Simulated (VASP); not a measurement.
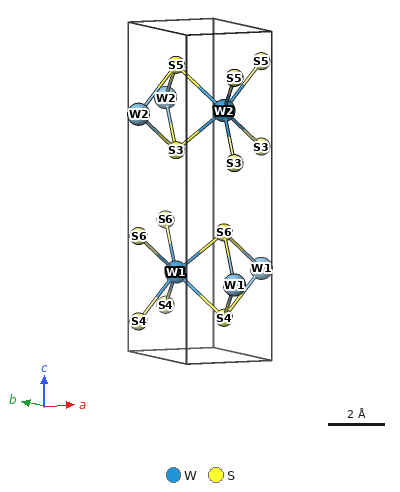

Figure 1. The structure (ball-and-stick view of the cell of the calculation, seen at an oblique angle; neighbours outside the cell are drawn fainter; atoms are numbered from 1 in the order of the input). Near neighbours in the crystal (not all of them lie inside the picture): W has 6 S at 2.41 Å; S has 3 W at 2.41 Å.

**Band-structure run, with input and output: WS₂ (part 1 of 2)**

System: WS₂ (P6₃/mmc, 6 atoms in the cell).
Method: Kohn-Sham DFT of a periodic cell, PBE with D3(BJ), VASP PAW PBE potentials, recommended, no spin polarisation (VASP 6.6.1).

The structure derives from an entry of the Crystallography Open Database.

### INCAR
```
  PREC = Accurate
  ENCUT = 520
  EDIFF = 1E-6
  ISMEAR = 0
  SIGMA = 0.03
  LREAL = False
  LASPH = True
  NELM = 80
  ALGO = Fast
  ISIF = 2
  LWAVE = False
  LCHARG = False
  LMAXMIX = 4
  GGA = PE
  IVDW = 12
  NBANDS = 35
  KPAR = 8
```

### KPOINTS
```
Automatic mesh
0
Gamma
  6 6 2
```

### KPOINTS_OPT
```
explicit points
6
Reciprocal
 0.0000000000  0.0000000000  0.0000000000 1
 0.0000000000  0.0000000000  0.5000000000 1
 0.3333333333  0.3333333333  0.5000000000 1
 0.3333333333  0.3333333333  0.0000000000 1
 0.5000000000  0.0000000000  0.5000000000 1
 0.5000000000  0.0000000000  0.0000000000 1
```

### POSCAR
```
WS2                                     
1.0
    3.1541047134     -0.0000000000     -0.0000000000
   -1.5770523567      2.7315348040     -0.0000000000
   -0.0000000000      0.0000000000     12.1422886842
  W               S             
     2     4
Direct
     0.3333333300000021    0.6666666699999979    0.2500000000000000
     0.6666666699999979    0.3333333300000021    0.7500000000000000
     0.3333333300000021    0.6666666699999979    0.6203012446486998
     0.6666666699999979    0.3333333300000021    0.1203012446486998
     0.3333333300000021    0.6666666699999979    0.8796987553513002
     0.6666666699999979    0.3333333300000021    0.3796987553513002
```

Run on 8 threads of Intel Xeon (Sapphire Rapids), 176 GiB of memory available, shared host.

Run as:
```bash
cat potpaw_PBE.64/W_sv/POTCAR potpaw_PBE.64/S/POTCAR > POTCAR
mpirun -np 8 vasp_std > vasp.out
```

### OSZICAR
```
N       E                     dE             d eps       ncg     rms          rms(c)
DAV:   1     0.517167327980E+03    0.51717E+03   -0.28251E+04  1060   0.148E+03
DAV:   2    -0.172389046016E+02   -0.53441E+03   -0.51602E+03  1143   0.412E+02
DAV:   3    -0.490928661443E+02   -0.31854E+02   -0.31296E+02  1229   0.973E+01
DAV:   4    -0.498479305183E+02   -0.75506E+00   -0.75030E+00  1170   0.156E+01
DAV:   5    -0.498634352581E+02   -0.15505E-01   -0.15499E-01  1210   0.234E+00    0.384E+01
RMM:   6    -0.474608332628E+02    0.24026E+01   -0.74059E+00  1172   0.129E+01    0.161E+01
RMM:   7    -0.471760717333E+02    0.28476E+00   -0.15032E+00  1230   0.499E+00    0.669E+00
RMM:   8    -0.472009157551E+02   -0.24844E-01   -0.75149E-01  1257   0.371E+00    0.171E+00
RMM:   9    -0.471841516244E+02    0.16764E-01   -0.11784E-01  1131   0.187E+00    0.663E-01
RMM:  10    -0.471858871814E+02   -0.17356E-02   -0.21490E-02  1296   0.690E-01    0.125E-01
RMM:  11    -0.471860766890E+02   -0.18951E-03   -0.33349E-03  1332   0.300E-01    0.977E-02
RMM:  12    -0.471861002662E+02   -0.23577E-04   -0.47816E-04  1317   0.134E-01    0.418E-02
RMM:  13    -0.471860870831E+02    0.13183E-04   -0.14420E-04  1291   0.667E-02    0.290E-02
RMM:  14    -0.471860892867E+02   -0.22036E-05   -0.28443E-05  1393   0.295E-02    0.143E-02
RMM:  15    -0.471860899033E+02   -0.61659E-06   -0.92969E-06  1164   0.167E-02
   1 F= -.49796489E+02 E0= -.49796489E+02  d E =-.629711E-11
       N       E                     dE             ncg
DAV:   1     0.257265586480E+03   -0.85001E+04      468
DAV:   2    -0.288296263949E+04   -0.31402E+04      480
DAV:   3    -0.307093823409E+04   -0.18798E+03      533
DAV:   4    -0.307620158691E+04   -0.52634E+01      490
DAV:   5    -0.307631349546E+04   -0.11191E+00      524
DAV:   6    -0.307631645806E+04   -0.29626E-02      509
DAV:   7    -0.307631659651E+04   -0.13845E-03      551
DAV:   8    -0.307631660175E+04   -0.52413E-05      434
DAV:   9    -0.307631660201E+04   -0.26157E-06      364
```

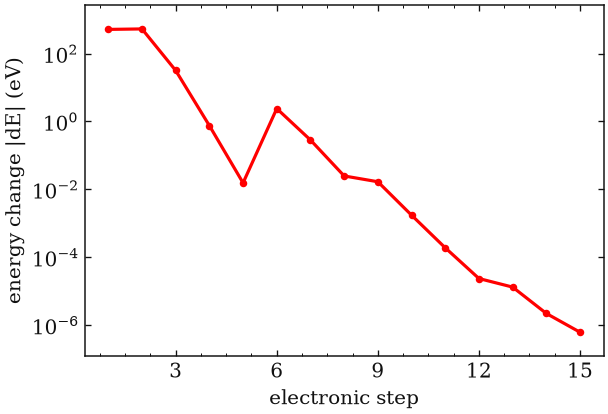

Figure 2. Convergence of the self-consistent field: energy change |dE| against the electronic step. It takes 15 electronic steps. The density is held fixed in the first few steps, and dE rises again when its update begins.

### Parts of OUTCAR
```
PREC = Accurate
   ENCUT = 520
   EDIFF = 1E-6
   ISMEAR = 0
   LREAL = False
   LASPH = True
   NELM = 80
   ISIF = 2
   GGA = PE
   IVDW = 12
 IVDW          = 12
 VDW_S6        =  1.00000000  s6, scaling of the dipole-dipole dispersion
 VDW_S8        =  0.78750002  s8, scaling of the dipole-quadrupole dispersion
 VDW_A1        =  0.42890000  a1, scaling of the critical radii
 VDW_A2        =  4.44070005  a2, offset of the critical radii
 VDW_RADIUS    = 50.20216178  two-body interaction cutoff (in Angstroms)
 VDW_CNRADIUS  = 21.16708996  CN, coordination number cutoff (in Angstroms)

 ion  position               nearest neighbor table
   1  0.333  0.667  0.250-   4 2.41   6 2.41   4 2.41   6 2.41   4 2.41   6 2.41
   2  0.667  0.333  0.750-   3 2.41   5 2.41   3 2.41   5 2.41   3 2.41   5 2.41
   3  0.333  0.667  0.620-   2 2.41   2 2.41   2 2.41
   4  0.667  0.333  0.120-   1 2.41   1 2.41   1 2.41
   5  0.333  0.667  0.880-   2 2.41   2 2.41   2 2.41
   6  0.667  0.333  0.380-   1 2.41   1 2.41   1 2.41

  LATTYP: Found a hexagonal cell.
 ALAT       =     3.1541047134
 C/A-ratio  =     3.8496783676

  Lattice vectors:

 A1 = (   3.1541047134,   0.0000000000,   0.0000000000)
 A2 = (  -1.5770523567,   2.7315348040,   0.0000000000)
 A3 = (   0.0000000000,   0.0000000000,  12.1422886842)

Analysis of symmetry for initial positions (statically):
=====================================================================
 Subroutine PRICEL returns:
 Original cell was already a primitive cell.

 Routine SETGRP: Setting up the symmetry group for a
 hexagonal supercell.

 Subroutine GETGRP returns: Found 24 space group operations
 (whereof 12 operations were pure point group operations)
 out of a pool of 24 trial point group operations.

The static configuration has the point symmetry D_3d.
 The point group associated with its full space group is D_6h.

Analysis of symmetry for dynamics (positions and initial velocities):
=====================================================================
 Subroutine PRICEL returns:
 Original cell was already a primitive cell.

 Routine SETGRP: Setting up the symmetry group for a
 hexagonal supercell.

 Subroutine GETGRP returns: Found 24 space group operations
 (whereof 12 operations were pure point group operations)
 out of a pool of 24 trial point group operations.

The dynamic configuration has the point symmetry D_3d.
 The point group associated with its full space group is D_6h.

 Subroutine INISYM returns: Found 24 space group operations
 (whereof 12 operations are pure point group operations),
 and found     1 'primitive' translations

----------------------------------------------------------------------------------------

                                     Primitive cell

  volume of cell :     104.6125

  direct lattice vectors                    reciprocal lattice vectors
     3.154104713  0.000000000  0.000000000     0.317047178  0.183047274  0.000000000
    -1.577052357  2.731534804  0.000000000     0.000000000  0.366094548  0.000000000
     0.000000000  0.000000000 12.142288684     0.000000000  0.000000000  0.082356797

  length of vectors
     3.154104713  3.154104710 12.142288684     0.366094548  0.366094548  0.082356797

  position of ions in fractional coordinates (direct lattice)
     0.333333330  0.666666670  0.250000000
     0.666666670  0.333333330  0.750000000
     0.333333330  0.666666670  0.620301245
     0.666666670  0.333333330  0.120301245
     0.333333330  0.666666670  0.879698755
     0.666666670  0.333333330  0.379698755

  ion indices of the primitive-cell ions
   primitive index   ion index
                 1           1
                 2           2
                 3           3
                 4           4
                 5           5
                 6           6

----------------------------------------------------------------------------------------

 KPOINTS: Automatic mesh

Automatic generation of k-mesh.
 Grid dimensions read from file:
 generate k-points for:    6    6    2

 Generating k-lattice:

  Cartesian coordinates                     Fractional coordinates (reciprocal lattice)
     0.052841196  0.030507879  0.000000000     0.166666667 -0.000000000  0.000000000
     0.000000000  0.061015758  0.000000000     0.000000000  0.166666667  0.000000000
     0.000000000  0.000000000  0.041178398     0.000000000  0.000000000  0.500000000

  Length of vectors
     0.061015758  0.061015758  0.041178398

  Shift w.r.t. Gamma in fractional coordinates (k-lattice)
     0.000000000  0.000000000  0.000000000

 Subroutine IBZKPT returns following result:
 ===========================================

 Found     14 irreducible k-points:

 Following reciprocal coordinates:
            Coordinates               Weight
  0.000000  0.000000  0.000000      1.000000
  0.166667  0.000000  0.000000      6.000000
  0.333333  0.000000  0.000000      6.000000
  0.500000  0.000000  0.000000      3.000000
  0.166667  0.166667  0.000000      6.000000
  0.333333  0.166667  0.000000     12.000000
  0.333333  0.333333  0.000000      2.000000
  0.000000  0.000000  0.500000      1.000000
  0.166667  0.000000  0.500000      6.000000
  0.333333  0.000000  0.500000      6.000000
  0.500000  0.000000  0.500000      3.000000
  0.166667  0.166667  0.500000      6.000000
  0.333333  0.166667  0.500000     12.000000
  0.333333  0.333333  0.500000      2.000000
   k-points           NKPTS =     14   k-points in BZ     NKDIM =     14   number of bands    NBANDS=     35
   number of dos      NEDOS =    301   number of ions     NIONS =      6
   total plane-waves  NPLWV =  51840
   dimension x,y,z NGX =    24 NGY =   24 NGZ =   90
   dimension x,y,z NGXF=    48 NGYF=   48 NGZF=  180
   ions per type =               2   4
   NGX,Y,Z   is equivalent  to a cutoff of  12.65, 12.65, 12.32 a.u.
   NGXF,Y,Z  is equivalent  to a cutoff of  25.30, 25.30, 24.64 a.u.
 SYSTEM =  unknown system
   PREC   = accura    normal or accurate (medium, high low for compatibility)
   ISTART =      0    job   : 0-new  1-cont  2-samecut
   ICHARG =      2    charge: 1-file 2-atom 10-const
   ISPIN  =      1    spin polarized calculation?
   LNONCOLLINEAR =      F non collinear calculations
   LSORBIT =      F    spin-orbit coupling
   LASPH  =      T    aspherical Exc in radial PAW
   ENCUT  =  520.0 eV  38.22 Ry    6.18 a.u.   5.86  5.86 22.58*2*pi/ulx,y,z
   NELM   =     80;   NELMIN=  2; NELMDL= -5     # of ELM steps
   EDIFF  = 0.1E-05   stopping-criterion for ELM
   LREAL  =      F    real-space projection
   EDIFFG = 0.1E-04   stopping-criterion for IOM
   NSW    =      0    number of steps for IOM
   IBRION =     -1    ionic relax: 0-MD 1-quasi-New 2-CG
   NFREE  =      0    steps in history (QN), initial steepest desc. (CG)
   ISIF   =      2    stress and relaxation
   ISYM   =      2    0-nonsym 1-usesym 2-fastsym
   POTIM  = 0.5000    time-step for ionic-motion
   TEBEG  =    0.0;   TEEND  =   0.0 temperature during run
   PSTRESS=    0.0 pullay stress
   NELECT =      52.0000    total number of electrons
   NUPDOWN=      -1.0000    fix difference up-down
   EMIN   =  10.00;   EMAX   =-10.00  energy-range for DOS
   EFERMI =   0.00;   METHOD = LEGACY
   ISMEAR =     0;   SIGMA  =   0.03  broadening in eV -4-tet -1-fermi 0-gaus
   EFERMI_NEDOS =   21; number of points for ismear=-14 and -15
   IALGO  =     68    algorithm
   IMIX   =      4    mixing-type and parameters
     AMIX     =   0.40;   BMIX     =  1.00
     AMIX_MAG =   1.60;   BMIX_MAG =  1.00
  volume/ion in A,a.u.               =      17.44       117.66
  Fermi-wavevector in a.u.,A,eV,Ry     =   1.296825  2.450644 22.881678  1.681756
  Thomas-Fermi vector in A             =   2.428257
   LORBIT       =      0    0 simple, 1 ext, 2 COOP (PROOUT), +10 PAW based schemes
   GGA     = PE    functional components
   LHFCALC =     F    Hartree Fock is set to
   AEXX    =    0.0000 exact exchange contribution
   IVDW    =    12    specifies the selected vdW correction
   LEPSILON=     F    determine dielectric tensor
   LRPA    =     F    only Hartree local field effects (RPA)
 non-spin polarized calculation
 RMM-DIIS sequential band-by-band and
 Gauss-broadening in eV      SIGMA  =   0.03
  energy-cutoff  :      520.00
  volume of cell :      104.61
 maximum number of plane-waves:      2838
 NGX is ok and might be reduce to    24
   NGX = 11   NGY = 11   NGZ = 45

 number of electron      51.9999998 magnetization
```

Time and hardware: the PBE+D3(BJ) band structure behind this (6 atoms in its input) took 17 s of wall time on 8 MPI ranks of Intel Xeon Platinum 8488C (Sapphire Rapids). The machine was shared with other jobs, which can slow a run.
